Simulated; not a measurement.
# Ag_Ge in Ge₃N₄: formation energy and charge states

Ag on a Ge site (Ag_Ge) in Ge₃N₄ (P6₃/m), in a supercell of 56 atoms. The energies are PBEsol results of an electronic-structure code. Formation energies are given with chemical potentials of the pure elements. For Ge that is the Ge-rich limit. Other conditions shift all charge states alike, by an amount that depends on the compounds of Ag too. Each straight piece belongs to one charge state, whose charge is the slope; dots mark the transition levels.

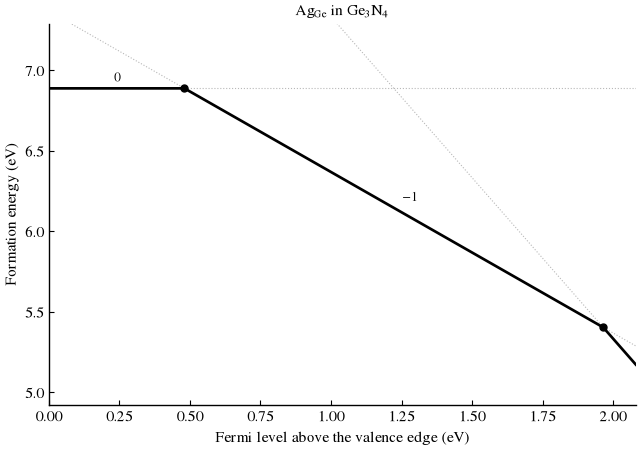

From the valence edge to the conduction edge the lowest charge state goes 0 → −1 → −2. The transition levels are ε(0/−1) = 0.48 eV and ε(−1/−2) = 1.96 eV above the valence edge. ε(−1/−2) lies so close to a band edge that a cell of 56 atoms can't tell it from a shallow level.

Charge states from +1 to −2 were run. In charge state +1 carriers would sit in a band of the host, so it is left out. The corrections for finite cell size reach 1.08 eV. PBEsol gives a gap of 2.08 eV, probably less than the measured one, and it can misplace deep levels by several tenths of an eV. Ag is taken from the pure element. If one of its compounds is more stable under these conditions, the defect costs more, by the same amount in every charge state. The host's structure is taken as given; whether Ge₃N₄ has it at room conditions isn't tested.

Values given without a source come from calculations.

Measured cost of this study's runs, whether or not they are used above, all on 4 threads of Arm Neoverse V2, shared host:

| run | level | formula | atoms | charge | k-mesh | cutoff | runs | wall time |
| --- | --- | --- | --- | --- | --- | --- | --- | --- |
| relaxation of atoms | PBEsol, spin-polarised | AgGe23N32 | 56 | -2 to +1 | 1×1×1 | 420 eV | 5 | 2.7 to 8.9 min each |
| relaxation of atoms | PBEsol | AgGe23N32 | 56 | -1 to +1 | 1×1×1 | 420 eV | 2 | 2 min each |
| relaxation of atoms | PBEsol | Ge3N4 | 28 | 0 | 1×1×2 | 420 eV | 1 | 7.8 s |
| SCF and bands | PBEsol | Ge3N4 | 14 | 0 | 4×4×9 | 420 eV | 2 | 64 to 69 s each |
| SCF and fields at the nuclei, from a saved state | PBEsol, spin-polarised | AgGe23N32 | 56 | -2 to +1 | 2×2×2 | 420 eV | 5 | 2 to 2.6 min each |
| SCF, from a saved state | PBEsol, spin-polarised | AgGe23N32 | 56 | 0 | 2×2×2 | 420 eV | 5 | 2.6 to 3.3 min each |
| SCF, from a saved state | PBEsol | AgGe23N32 | 56 | -1 to +1 | 2×2×2 | 420 eV | 2 | 60 to 64 s each |
| SCF | PBEsol | Ge3N4 | 28 | 0 | 2×2×4 | 420 eV | 1 | 15 s |
| place-levels (post-processing) | PBEsol | AgGe23N32 | 56 | 0 | – | – | 1 | 0.65 s |

Each time is that of one step. Some steps read the files of earlier runs, which need not all be listed here.
